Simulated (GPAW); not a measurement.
# A resonance of the Sn K edge of SnSe (Fm-3m) against bond length

The cell was scaled uniformly, with the atoms at fixed fractional places, and the Sn K spectrum of atom 1 (6 Se at 3.01 Å (octahedral, site symmetry m-3m) at V × 1) was computed each time (GPAW, LDA, full core hole (charged cell), 8-atom cell with 6.0 Å between holes, 4×4×4 k points, dipole transitions, Gaussian full width 8.49 eV). One of the maxima over 12 eV that can be followed through the series is drawn at random; its energy counts from each run's own zero, the lowest empty level, and is refined by a parabola through three grid points.

| volume | nearest distance R (Å) | maximum (eV) |
| --- | --- | --- |
| V × 0.94 | 2.949 | 25.81 |
| V × 0.97 | 2.980 | ? |
| V × 1 | 3.010 | 24.82 |
| V × 1.03 | 3.040 | 24.35 |
| V × 1.06 | 3.069 | 23.88 |

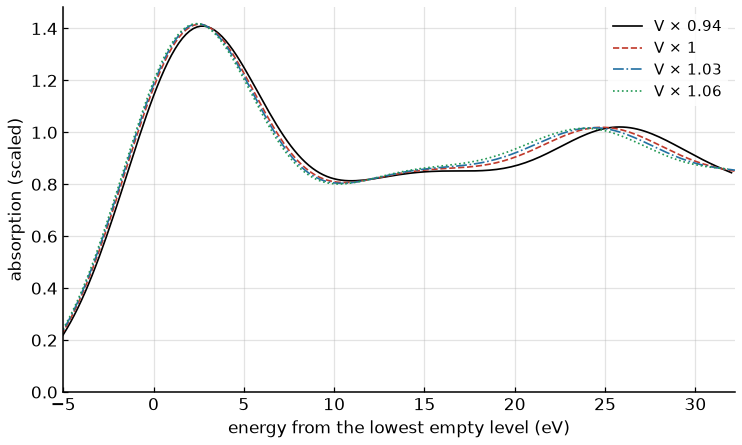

The spectra of the runs whose value is given.

**Question.** A scattering resonance should follow E = a + b/R². Fit this to the given rows and predict the maximum at V × 0.97.

With x = 1/R²: 0.11499, 0.11037, 0.10821 and 0.10617 Å⁻², mean 0.10994; the mean of E is 24.715 eV. Σ(x − x̄)(E − Ē) = 0.009354 and Σ(x − x̄)² = 4.289e-05, so b = 218.1 eV Å² and a = 24.715 − 218.1 × 0.10994 = 0.74 eV. The line passes the given rows within 0.01 eV. At R = 2.980 Å, x = 0.11261 and E = 25.30 eV. The run gives 25.31 eV: the interpolation misses by -0.01 eV, against a total move of 1.93 eV over the series. The offset a shouldn't be read as the rule's energy origin: the zero itself moves with volume. Over so small a range of R any smooth trend fits this form. The script folds with a Gaussian, whereas the core hole's own line is a Lorentzian, so the onset is too steep and the first peak too high. The holes are only 6.0 Å apart, so the shape is probably not converged with cell size; no larger cell was run here.

Measured cost of this study's runs, whether or not they are used above (GPAW, LDA, SnSe, cutoff 430 eV), all on 4 MPI ranks of Arm Neoverse N1, shared host:

| run | atoms | k-mesh | spectrum's k-mesh | empty bands | core hole | wall time |
| --- | --- | --- | --- | --- | --- | --- |
| SCF | 2 | 7×7×7 | – | – | – | 7.3 s |
| core-level spectrum | 8 | 3×3×3 | 4×4×4 | 132 | FCH | 81 s |
| core-level spectrum | 8 | 3×3×3 | 4×4×4 | 125 | FCH | 74 s |
| core-level spectrum | 8 | 3×3×3 | 4×4×4 | 129 | FCH | 78 s |
| core-level spectrum | 8 | 3×3×3 | 4×4×4 | 136 | FCH | 85 s |
| core-level spectrum | 8 | 3×3×3 | 4×4×4 | 140 | FCH | 88 s |

[Hosts, paths, dates, database ids (printed as entryN), source tags and the programs' standing remarks are cut or masked in the printed files.]

[Lists of maxima count a maximum above −3 eV only where it reaches 4 % of the highest in the window and stands out from its surroundings by 2 % of it (1.5 % where it reaches 55 %); shoulders and weaker maxima are passed over, and of the rest the first, up to two pre-edge ones and the few strongest are named.]
